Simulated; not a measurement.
**BCO (doublet): the correlation ladder at distance C1–B2 = 1.537 Å, cc-pVDZ**

How much of the correlation energy of BCO (doublet) does each wave-function method recover here?

Method: cc-pVDZ, core rule «outside noble gas», up to 3 orbitals frozen; program: unnamed code, Gaussian basis.

To be run: UHF; CCSD(T) on ROHF; CCSD(T) on UHF; BCCD(T) on ROHF; CISD; CCSDT(Q) on ROHF; CCSDT(Q) on UHF; CASSCF and MRCISD+Q, 3 electrons in 3 orbitals; CASSCF and NEVPT2, 3 electrons in 3 orbitals; CASSCF and NEVPT2, 11 electrons in 11 orbitals.

19 further runs of the same task are left out: 2 for a known fault of the program, 1 for a mislabelled method, 11 that didn't finish, 5 set aside as unsound or not needed.

## (1) The geometry

The geometry derives from a PBE0/def2-TZVP stationary point (not a proven minimum). One bond is set to the value named and the two fragments are kept rigid.

3 atoms, charge 0, spin multiplicity 2.

Atoms are counted from 1 here; the program's logs count them from 0.

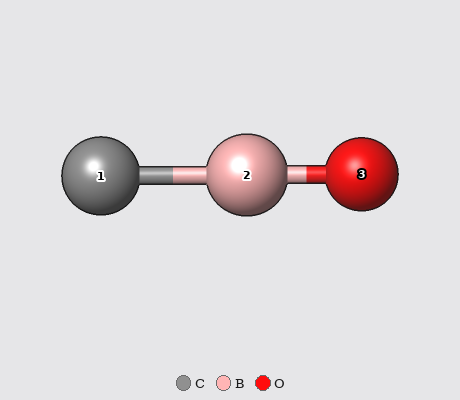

The geometry (carbon grey, boron pink, oxygen red); atoms are numbered from 1 in the order of the file.

In the tables R marks a restricted open-shell determinant and U an unrestricted one; 'valence' is the active space of 11 electrons in 11 orbitals; 'pair' is the active space of 3 electrons in 3 orbitals; energies count from the table's Hartree-Fock row.

## (2) UHF

The input, in.yaml:

```yaml
crystal:
  periodic: [false, false, false]
  atoms:
    - {symbol: C, position_ang: [0.000000, 0.000000, 1.427300]}
    - {symbol: B, position_ang: [0.000000, 0.000000, -0.109700]}
    - {symbol: O, position_ang: [0.000000, 0.000000, -1.317600]}
basis:
  gaussian: {orbitals: cc-pVDZ}
magnetization: {spin_polarized: true, initial_magnetization: 1}
hamiltonian: {xc: hf}
output: {orbitals: {seedname: orbitals}}
```

Run with:

```console
dft run in.yaml --threads 1 --pin off --events-out ev --progress --plain --max-ram 2393MiB
```

The program printed:

```text
Functional definition: HF
  name "HF"
  cite "Fock, Z. Phys. 61, 126 (1930) doi:10.1007/BF01340294"
  parent pbe
  exchange = exact_x
  correlation = 0
393 factors; integrals over basis functions are off by at most 1.2e-3 eV
mean field evaluation 1: about -3731.2478 eV, gradient 3.0e1 eV
mean field evaluation 2: about -3731.2502 eV, gradient 3.0e1 eV
mean field evaluation 4: about -3735.9290 eV, gradient 2.9e0 eV
mean field evaluation 8: about -3736.0321 eV, gradient 1.5e-3 eV
mean field evaluation 16: about -3736.3226 eV, gradient 2.6e-2 eV
mean field evaluation 32: about -3730.3056 eV, gradient 3.9e0 eV
mean field evaluation 64: about -3731.3785 eV, gradient 9.6e0 eV
mean field evaluation 96: about -3733.8416 eV, gradient 3.5e0 eV
mean field evaluation 128: about -3720.6868 eV, gradient 5.3e0 eV
mean field -3736.32266676 eV, -137.3073254329 hartree, gradient 2.2e-5 eV, S^2 1.342640; 4 other end points of the search recorded, 0 dependent functions left out
reference -3736.32266676 eV, -137.3073254329 hartree; 10, 9 occupied and 32, 33 virtual orbitals, 393 factors
Total energy: -3736.32266676 eV, -137.3073254329 hartree
```

Run time: 0.78 s. Hardware: 1 thread of Intel Xeon Platinum 8488C, shared host.

From the report: ⟨S²⟩ of the determinant 1.343 (pure doublet: 0.75). The determinant is far from a pure spin state, so its energy mixes those of several spin states (harmless only where they are near-degenerate, as at dissociation).

## (3) CCSD(T) on ROHF

Changes to in.yaml since step 2:

```diff
@@ -8,4 +8,3 @@
   gaussian: {orbitals: cc-pVDZ}
-magnetization: {spin_polarized: true, initial_magnetization: 1}
-hamiltonian: {xc: hf}
-output: {orbitals: {seedname: orbitals}}
+magnetization: {spin_polarized: false, initial_magnetization: 1}
+correlation: {method: ccsd_t, electrons: outside_noble_gas}
```

Same command.

The program printed:

```text
Functional definition: HF
  name "HF"
  cite "Fock, Z. Phys. 61, 126 (1930) doi:10.1007/BF01340294"
  parent pbe
  exchange = exact_x
  correlation = 0
393 factors; integrals over basis functions are off by at most 1.2e-3 eV
mean field evaluation 1: about -3731.1134 eV, gradient 4.2e1 eV
mean field evaluation 2: about -3731.1158 eV, gradient 4.2e1 eV
mean field evaluation 4: about -3735.6645 eV, gradient 6.6e0 eV
mean field evaluation 8: about -3735.9281 eV, gradient 1.4e-1 eV
mean field evaluation 16: about -3735.9150 eV, gradient 1.4e0 eV
mean field evaluation 32: about -3731.4926 eV, gradient 8.0e-1 eV
mean field evaluation 64: about -3733.6697 eV, gradient 1.6e-3 eV
mean field evaluation 96: about -3730.1960 eV, gradient 3.6e0 eV
mean field evaluation 128: about -3720.5295 eV, gradient 1.0e0 eV
mean field evaluation 160: about -3720.9042 eV, gradient 1.6e-1 eV
mean field evaluation 192: about -3731.4959 eV, gradient 2.9e-2 eV
mean field evaluation 224: about -3730.1865 eV, gradient 2.6e-4 eV
mean field evaluation 256: about -3733.6697 eV, gradient 2.6e-4 eV
mean field -3735.92837013 eV, -137.2928352992 hartree, gradient 1.4e-6 eV, S^2 0.750000; 2 other end points of the search recorded, 0 dependent functions left out
mean field evaluation 288: about -3731.2502 eV, gradient 3.0e1 eV
mean field evaluation 320: about -3736.0321 eV, gradient 2.5e-3 eV
mean field evaluation 352: about -3736.2062 eV, gradient 1.6e0 eV
mean field evaluation 384: about -3737.0097 eV, gradient 2.2e-4 eV
determinant -3735.92837013 eV, -137.2928352992 hartree, with singles and doubles -3745.66009558 eV, -137.6504696129 hartree
determinant -3733.66968810 eV, -137.2098302653 hartree, with singles and doubles -3743.31819660 eV, -137.5644064128 hartree
unrestricted determinant -3736.32266676 eV, -137.3073254329 hartree, S^2 1.3426
3 core orbitals not correlated: weight in the atoms' cores, before any rotation towards them, 1.000 or more for the frozen orbitals, at most 0.000 for the correlated occupied ones
reference -3735.92837013 eV, -137.2928352992 hartree; 7, 6 occupied and 32, 33 virtual orbitals, 393 factors
second order -9.01632179 eV of doubles, -0.06342253 eV of singles
cycle   1  -9.73394142 eV  change   -2.2e-3 eV  update   2.7e-3
cycle   2  -9.73350428 eV  change    4.4e-4 eV  update   1.8e-3
cycle   3  -9.73372890 eV  change   -2.2e-4 eV  update   1.1e-3
cycle   4  -9.73485049 eV  change   -1.1e-3 eV  update   3.3e-4
cycle   5  -9.73577726 eV  change   -9.3e-4 eV  update   1.6e-4
cycle   6  -9.73578585 eV  change   -8.6e-6 eV  update   5.6e-5
cycle   7  -9.73584160 eV  change   -5.6e-5 eV  update   3.7e-5
cycle   8  -9.73582902 eV  change    1.3e-5 eV  update   1.5e-5
cycle   9  -9.73580777 eV  change    2.1e-5 eV  update   7.2e-6
cycle  10  -9.73580865 eV  change   -8.8e-7 eV  update   1.9e-6
perturbative correction -0.36461919 eV, -0.0133995082 hartree
Total energy: -3746.02879798 eV, -137.6640191762 hartree
```

It took 2.4 s on 1 thread of Intel Xeon Platinum 8488C, shared host.

From the report: correlation -10.1004 eV; T1 0.031; largest double amplitude 0.09.

## (4) CCSD(T) on UHF

Changes to in.yaml since step 3:

```diff
@@ -8,3 +8,3 @@
   gaussian: {orbitals: cc-pVDZ}
-magnetization: {spin_polarized: false, initial_magnetization: 1}
+magnetization: {spin_polarized: true, initial_magnetization: 1}
 correlation: {method: ccsd_t, electrons: outside_noble_gas}
```

Launched as before.

The program printed:

```text
Functional definition: HF
  name "HF"
  cite "Fock, Z. Phys. 61, 126 (1930) doi:10.1007/BF01340294"
  parent pbe
  exchange = exact_x
  correlation = 0
393 factors; integrals over basis functions are off by at most 1.2e-3 eV
mean field evaluation 1: about -3731.2478 eV, gradient 3.0e1 eV
mean field evaluation 2: about -3731.2502 eV, gradient 3.0e1 eV
mean field evaluation 4: about -3735.9290 eV, gradient 2.9e0 eV
mean field evaluation 8: about -3736.0321 eV, gradient 1.5e-3 eV
mean field evaluation 16: about -3736.3226 eV, gradient 2.5e-2 eV
mean field evaluation 32: about -3736.0321 eV, gradient 7.9e-3 eV
mean field evaluation 64: about -3731.5835 eV, gradient 3.0e-1 eV
mean field evaluation 96: about -3736.3154 eV, gradient 3.1e-1 eV
mean field evaluation 128: about -3736.0321 eV, gradient 2.4e-2 eV
mean field evaluation 160: about -3736.3227 eV, gradient 1.4e-6 eV
mean field evaluation 192: about -3730.1578 eV, gradient 1.2e1 eV
mean field evaluation 224: about -3736.0297 eV, gradient 1.8e-1 eV
mean field evaluation 256: about -3736.3227 eV, gradient 5.4e-4 eV
mean field evaluation 288: about -3736.3227 eV, gradient 3.3e-3 eV
mean field evaluation 320: about -3735.5696 eV, gradient 1.8e0 eV
mean field evaluation 352: about -3734.6190 eV, gradient 3.1e0 eV
mean field evaluation 384: about -3732.9041 eV, gradient 5.3e0 eV
mean field evaluation 416: about -3732.8154 eV, gradient 3.7e0 eV
mean field evaluation 448: about -3733.6494 eV, gradient 5.1e0 eV
mean field evaluation 480: about -3731.1344 eV, gradient 9.4e0 eV
mean field evaluation 512: about -3733.5975 eV, gradient 4.0e0 eV
mean field evaluation 544: about -3735.2626 eV, gradient 1.9e-1 eV
mean field evaluation 576: about -3733.3431 eV, gradient 3.1e0 eV
mean field evaluation 608: about -3731.0022 eV, gradient 1.9e-1 eV
mean field evaluation 640: about -3731.3988 eV, gradient 1.4e0 eV
mean field evaluation 672: about -3733.7897 eV, gradient 5.9e-3 eV
mean field evaluation 704: about -3731.5840 eV, gradient 3.8e-3 eV
mean field evaluation 736: about -3736.0321 eV, gradient 1.3e-3 eV
mean field evaluation 768: about -3735.0528 eV, gradient 3.4e0 eV
mean field evaluation 800: about -3733.7851 eV, gradient 5.5e-1 eV
mean field evaluation 832: about -3733.7897 eV, gradient 4.4e-4 eV
mean field evaluation 864: about -3732.2393 eV, gradient 2.5e0 eV
mean field evaluation 896: about -3736.0321 eV, gradient 3.2e-3 eV
mean field evaluation 928: about -3735.0512 eV, gradient 5.0e-3 eV
mean field evaluation 960: about -3736.0314 eV, gradient 1.0e-1 eV
mean field evaluation 992: about -3735.1913 eV, gradient 9.6e-1 eV
mean field evaluation 1024: about -3734.6240 eV, gradient 2.7e0 eV
mean field evaluation 1056: about -3731.5836 eV, gradient 5.0e-2 eV
mean field evaluation 1088: about -3734.8250 eV, gradient 2.7e0 eV
mean field evaluation 1120: about -3730.0778 eV, gradient 6.3e0 eV
mean field evaluation 1152: about -3733.7897 eV, gradient 9.0e-4 eV
mean field -3736.32266676 eV, -137.3073254329 hartree, gradient 1.4e-6 eV, S^2 1.342641; 15 other end points of the search recorded, 0 dependent functions left out
determinant -3736.32266676 eV, -137.3073254329 hartree, with singles and doubles -3745.58672963 eV, -137.6477734640 hartree
determinant -3735.26511479 eV, -137.2684611147 hartree, with singles and doubles -3744.64595296 eV, -137.6132005590 hartree
determinant -3735.05118302 eV, -137.2605992674 hartree, with singles and doubles -3744.54250252 eV, -137.6093988256 hartree
determinant -3733.78969113 eV, -137.2142402953 hartree, with singles and doubles -3743.32180488 eV, -137.5645390149 hartree
determinant -3732.95746411 eV, -137.1836565168 hartree, with singles and doubles -3741.38786878 eV, -137.4934681740 hartree
determinant -3731.58402290 eV, -137.1331834829 hartree, with singles and doubles -3740.50587636 eV, -137.4610555501 hartree
determinant -3736.03210668 eV, -137.2966475468 hartree, with singles and doubles -3745.66229981 eV, -137.6505506168 hartree
3 core orbitals not correlated: weight in the atoms' cores, before any rotation towards them, 1.000 or more for the frozen orbitals, at most 0.000 for the correlated occupied ones
reference -3736.32266676 eV, -137.3073254329 hartree; 7, 6 occupied and 32, 33 virtual orbitals, 393 factors
second order -8.62831243 eV of doubles, -0.00000000 eV of singles
cycle   1  -9.27355968 eV  change   -9.5e-3 eV  update   8.9e-3
cycle   2  -9.27732460 eV  change   -3.8e-3 eV  update   7.9e-3
cycle   3  -9.29147871 eV  change   -1.4e-2 eV  update   6.7e-3
cycle   4  -9.29867027 eV  change   -7.2e-3 eV  update   4.2e-3
cycle   5  -9.30780760 eV  change   -9.1e-3 eV  update   3.5e-3
cycle   6  -9.31129177 eV  change   -3.5e-3 eV  update   3.2e-3
cycle   7  -9.31799888 eV  change   -6.7e-3 eV  update   2.9e-3
cycle   8  -9.31807324 eV  change   -7.4e-5 eV  update   2.3e-3
cycle   9  -9.31922383 eV  change   -1.2e-3 eV  update   1.7e-3
cycle  10  -9.32286579 eV  change   -3.6e-3 eV  update   1.2e-3
cycle  11  -9.32327554 eV  change   -4.1e-4 eV  update   7.0e-4
cycle  12  -9.32406412 eV  change   -7.9e-4 eV  update   4.2e-4
cycle  13  -9.32421729 eV  change   -1.5e-4 eV  update   2.1e-4
cycle  14  -9.32428103 eV  change   -6.4e-5 eV  update   1.2e-4
cycle  15  -9.32444599 eV  change   -1.6e-4 eV  update   7.2e-5
cycle  16  -9.32455223 eV  change   -1.1e-4 eV  update   4.1e-5
cycle  17  -9.32451641 eV  change    3.6e-5 eV  update   2.0e-5
cycle  18  -9.32449587 eV  change    2.1e-5 eV  update   9.3e-6
cycle  19  -9.32448292 eV  change    1.3e-5 eV  update   4.5e-6
cycle  20  -9.32447767 eV  change    5.2e-6 eV  update   2.9e-6
perturbative correction -0.36427930 eV, -0.0133870173 hartree
Total energy: -3746.01142373 eV, -137.6633806842 hartree
```

Wall time 5.5 s (1 thread of Intel Xeon Platinum 8488C, shared host).

From the report: ⟨S²⟩ of the determinant 1.343 (pure doublet: 0.75); correlation -9.6888 eV; T1 0.063; largest double amplitude 0.06. The determinant is far from a pure spin state, so its energy mixes those of several spin states (harmless only where they are near-degenerate, as at dissociation).

## (5) BCCD(T) on ROHF

Changes to in.yaml since step 4:

```diff
@@ -8,3 +8,3 @@
   gaussian: {orbitals: cc-pVDZ}
-magnetization: {spin_polarized: true, initial_magnetization: 1}
-correlation: {method: ccsd_t, electrons: outside_noble_gas}
+magnetization: {spin_polarized: false, initial_magnetization: 1}
+correlation: {method: bccd_t, electrons: outside_noble_gas}
```

Same command.

The program printed:

```text
Functional definition: HF
  name "HF"
  cite "Fock, Z. Phys. 61, 126 (1930) doi:10.1007/BF01340294"
  parent pbe
  exchange = exact_x
  correlation = 0
393 factors; integrals over basis functions are off by at most 1.2e-3 eV
mean field evaluation 1: about -3731.1134 eV, gradient 4.2e1 eV
mean field evaluation 2: about -3731.1158 eV, gradient 4.2e1 eV
mean field evaluation 4: about -3735.6645 eV, gradient 6.6e0 eV
mean field evaluation 8: about -3735.9281 eV, gradient 1.4e-1 eV
mean field evaluation 16: about -3735.9150 eV, gradient 1.4e0 eV
mean field evaluation 32: about -3731.4926 eV, gradient 8.0e-1 eV
mean field evaluation 64: about -3733.6697 eV, gradient 1.6e-3 eV
mean field evaluation 96: about -3730.1960 eV, gradient 3.6e0 eV
mean field evaluation 128: about -3720.5295 eV, gradient 1.0e0 eV
mean field evaluation 160: about -3720.9042 eV, gradient 1.6e-1 eV
mean field evaluation 192: about -3731.4959 eV, gradient 2.9e-2 eV
mean field evaluation 224: about -3730.1865 eV, gradient 2.6e-4 eV
mean field evaluation 256: about -3733.6697 eV, gradient 2.6e-4 eV
mean field -3735.92837013 eV, -137.2928352992 hartree, gradient 1.4e-6 eV, S^2 0.750000; 2 other end points of the search recorded, 0 dependent functions left out
mean field evaluation 288: about -3731.2502 eV, gradient 3.0e1 eV
mean field evaluation 320: about -3736.0321 eV, gradient 2.5e-3 eV
mean field evaluation 352: about -3736.2062 eV, gradient 1.6e0 eV
mean field evaluation 384: about -3737.0097 eV, gradient 2.2e-4 eV
determinant -3735.92837013 eV, -137.2928352992 hartree, with singles and doubles -3745.66009558 eV, -137.6504696129 hartree
determinant -3733.66968810 eV, -137.2098302653 hartree, with singles and doubles -3743.31819660 eV, -137.5644064128 hartree
unrestricted determinant -3736.32266676 eV, -137.3073254329 hartree, S^2 1.3426
3 core orbitals not correlated: weight in the atoms' cores, before any rotation towards them, 1.000 or more for the frozen orbitals, at most 0.000 for the correlated occupied ones
reference -3735.92837013 eV, -137.2928352992 hartree; 7, 6 occupied and 32, 33 virtual orbitals, 393 factors
second order -9.01632179 eV of doubles, -0.06342253 eV of singles
cycle   1  -9.67037946 eV  change    6.1e-2 eV  update   2.9e-2
cycle   2  -9.67999522 eV  change   -9.6e-3 eV  update   1.3e-2
cycle   3  -9.68675709 eV  change   -6.8e-3 eV  update   3.7e-3
cycle   4  -9.68235420 eV  change    4.4e-3 eV  update   1.4e-3
cycle   5  -9.68215307 eV  change    2.0e-4 eV  update   8.6e-4
cycle   6  -9.68291388 eV  change   -7.6e-4 eV  update   4.7e-4
cycle   7  -9.68295024 eV  change   -3.6e-5 eV  update   2.3e-4
cycle   8  -9.68297237 eV  change   -2.2e-5 eV  update   9.6e-5
cycle   9  -9.68301813 eV  change   -4.6e-5 eV  update   5.5e-5
cycle  10  -9.68301811 eV  change    1.5e-8 eV  update   2.8e-5
cycle  11  -9.68299919 eV  change    1.9e-5 eV  update   1.4e-5
cycle  12  -9.68300110 eV  change   -1.9e-6 eV  update   7.7e-6
perturbative correction -0.41815990 eV, -0.0153670930 hartree
Total energy: -3746.02953114 eV, -137.6640461192 hartree
```

Run time: 2.7 s. Hardware: 1 thread of Intel Xeon Platinum 8488C, shared host.

From the report: correlation -10.1012 eV; largest double amplitude 0.09.

## (6) CISD

Changes to in.yaml since step 5:

```diff
@@ -9,2 +9,2 @@
 magnetization: {spin_polarized: false, initial_magnetization: 1}
-correlation: {method: bccd_t, electrons: outside_noble_gas}
+correlation: {active_space: {ras: {orbitals: [6, 1, 32], electrons: 13, max_holes: 2, max_particles: 2}, fixed_orbitals: true}}
```

Same command.

The program printed:

```text
Functional definition: HF
  name "HF"
  cite "Fock, Z. Phys. 61, 126 (1930) doi:10.1007/BF01340294"
  parent pbe
  exchange = exact_x
  correlation = 0
393 factors; integrals over basis functions are off by at most 1.2e-3 eV
mean field evaluation 1: about -3731.1134 eV, gradient 4.2e1 eV
mean field evaluation 2: about -3731.1158 eV, gradient 4.2e1 eV
mean field evaluation 4: about -3735.6645 eV, gradient 6.6e0 eV
mean field evaluation 8: about -3735.9281 eV, gradient 1.4e-1 eV
mean field evaluation 16: about -3735.9284 eV, gradient 2.0e-2 eV
mean field evaluation 32: about -3727.6490 eV, gradient 1.1e1 eV
mean field -3735.92837013 eV, -137.2928352992 hartree, gradient 1.4e-6 eV, S^2 0.750000; 1 other end points of the search recorded, 0 dependent functions left out
reference -3735.92837013 eV, -137.2928352992 hartree; 10, 9 occupied and 32, 33 virtual orbitals, 393 factors
state -3744.72811967 eV, -137.6162201301 hartree
Total energy: -3744.72811967 eV, -137.6162201301 hartree
```

It took 3.2 s on 1 thread of Intel Xeon Platinum 8488C, shared host.

From the report: 25,939 determinants.

## (7) CCSDT(Q) on ROHF

Changes to in.yaml since step 6:

```diff
@@ -9,2 +9,2 @@
 magnetization: {spin_polarized: false, initial_magnetization: 1}
-correlation: {active_space: {ras: {orbitals: [6, 1, 32], electrons: 13, max_holes: 2, max_particles: 2}, fixed_orbitals: true}}
+correlation: {method: ccsdt_q, electrons: outside_noble_gas}
```

The command is unchanged.

The program printed:

```text
Functional definition: HF
  name "HF"
  cite "Fock, Z. Phys. 61, 126 (1930) doi:10.1007/BF01340294"
  parent pbe
  exchange = exact_x
  correlation = 0
721 factors; integrals over basis functions are off by at most 1.5e-7 eV
mean field evaluation 1: about -3731.1134 eV, gradient 4.2e1 eV
mean field evaluation 2: about -3731.1158 eV, gradient 4.2e1 eV
mean field evaluation 4: about -3735.6645 eV, gradient 6.6e0 eV
mean field evaluation 8: about -3735.9282 eV, gradient 1.4e-1 eV
mean field evaluation 16: about -3735.9150 eV, gradient 1.4e0 eV
mean field evaluation 32: about -3731.4927 eV, gradient 8.0e-1 eV
mean field evaluation 64: about -3733.6697 eV, gradient 1.6e-3 eV
mean field evaluation 96: about -3730.1961 eV, gradient 3.6e0 eV
mean field evaluation 128: about -3720.5296 eV, gradient 1.0e0 eV
mean field evaluation 160: about -3720.9043 eV, gradient 1.6e-1 eV
mean field evaluation 192: about -3731.4959 eV, gradient 2.5e-2 eV
mean field evaluation 224: about -3730.1866 eV, gradient 2.6e-4 eV
mean field evaluation 256: about -3733.6697 eV, gradient 2.6e-4 eV
mean field -3735.92841343 eV, -137.2928368904 hartree, gradient 1.4e-6 eV, S^2 0.750000; 2 other end points of the search recorded, 0 dependent functions left out
mean field evaluation 288: about -3731.2478 eV, gradient 3.0e1 eV
mean field evaluation 320: about -3736.0321 eV, gradient 4.3e-3 eV
mean field evaluation 352: about -3736.0322 eV, gradient 3.5e-5 eV
determinant -3735.92841343 eV, -137.2928368904 hartree, with singles and doubles -3745.66014200 eV, -137.6504713188 hartree
determinant -3733.66973172 eV, -137.2098318684 hartree, with singles and doubles -3743.31824727 eV, -137.5644082751 hartree
unrestricted determinant -3736.32271133 eV, -137.3073270710 hartree, S^2 1.3426
3 core orbitals not correlated: weight in the atoms' cores, before any rotation towards them, 1.000 or more for the frozen orbitals, at most 0.000 for the correlated occupied ones
reference -3735.92841343 eV, -137.2928368904 hartree; 7, 6 occupied and 32, 33 virtual orbitals, 721 factors
second order -9.01634389 eV of doubles, -0.06342262 eV of singles
cycle   1  -9.15258436 eV  change   -7.2e-2 eV  update   1.4e-1
cycle   2  -9.67003541 eV  change   -5.2e-1 eV  update   9.1e-2
cycle   3  -10.08731988 eV  change   -4.2e-1 eV  update   4.2e-2
cycle   4  -10.14921914 eV  change   -6.2e-2 eV  update   2.1e-2
cycle   5  -10.12352125 eV  change    2.6e-2 eV  update   1.3e-2
cycle   6  -10.13037019 eV  change   -6.8e-3 eV  update   7.6e-3
cycle   7  -10.13743379 eV  change   -7.1e-3 eV  update   4.0e-3
cycle   8  -10.14014054 eV  change   -2.7e-3 eV  update   2.9e-3
cycle   9  -10.13962205 eV  change    5.2e-4 eV  update   1.3e-3
cycle  10  -10.14036773 eV  change   -7.5e-4 eV  update   8.1e-4
cycle  11  -10.13965809 eV  change    7.1e-4 eV  update   3.5e-4
cycle  12  -10.13956891 eV  change    8.9e-5 eV  update   3.4e-4
cycle  13  -10.13963943 eV  change   -7.1e-5 eV  update   2.6e-4
cycle  14  -10.13965245 eV  change   -1.3e-5 eV  update   1.6e-4
cycle  15  -10.13964794 eV  change    4.5e-6 eV  update   4.1e-5
cycle  16  -10.13968194 eV  change   -3.4e-5 eV  update   3.1e-5
cycle  17  -10.13968633 eV  change   -4.4e-6 eV  update   1.6e-5
cycle  18  -10.13967549 eV  change    1.1e-5 eV  update   1.7e-5
cycle  19  -10.13966880 eV  change    6.7e-6 eV  update   7.4e-6
cycle  20  -10.13966491 eV  change    3.9e-6 eV  update   5.0e-6
cycle  21  -10.13966277 eV  change    2.1e-6 eV  update   4.2e-6
cycle  22  -10.13966240 eV  change    3.7e-7 eV  update   2.3e-6
cycle  23  -10.13966284 eV  change   -4.4e-7 eV  update   1.2e-6
perturbative correction -0.03033333 eV, -0.0011147292 hartree
Total energy: -3746.09840960 eV, -137.6665773560 hartree
```

Wall time 33 s (1 thread of Intel Xeon Platinum 8488C, shared host); peak memory 0.58 GiB.

From the report: correlation -10.1700 eV; T1 0.032; largest double amplitude 0.11.

(Continued in part 2 of 2.)
